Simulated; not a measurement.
# Dielectric function of InP

InP, cubic, space group F4̄3m (No. 216); a = 5.861 Å. The program computed the response with r²SCAN, from independent transitions between the bands, on a mesh of 10 × 10 × 10 k-points with the bands interpolated in between, with Gaussian lines of 0.17 eV full width.

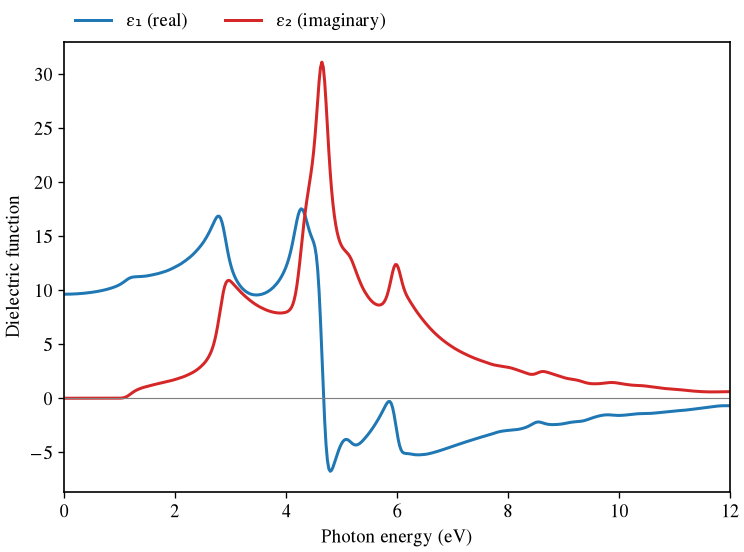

## Read from the plot

1. What refractive index does the plot give for light well below the gap?
2. At which photon energy is ε₂ largest?

## Answers

1. √9.62 = 3.10.
2. At 4.7 eV.

The attraction between electron and hole is left out; it would move strength to lower energies. Local fields are left out too. The gap of r²SCAN is as a rule too small: direct transitions that show just above it here may need more energy in the real crystal. Spin–orbit coupling, sizeable for In, isn't included.

The run (SCF, optical response and bands, r2SCAN, InP, 2 atoms, k-mesh 7×7×7, cutoff 500 eV, dense mesh 10×10×10) took 11 s on 4 threads of Arm Neoverse V2, shared host.
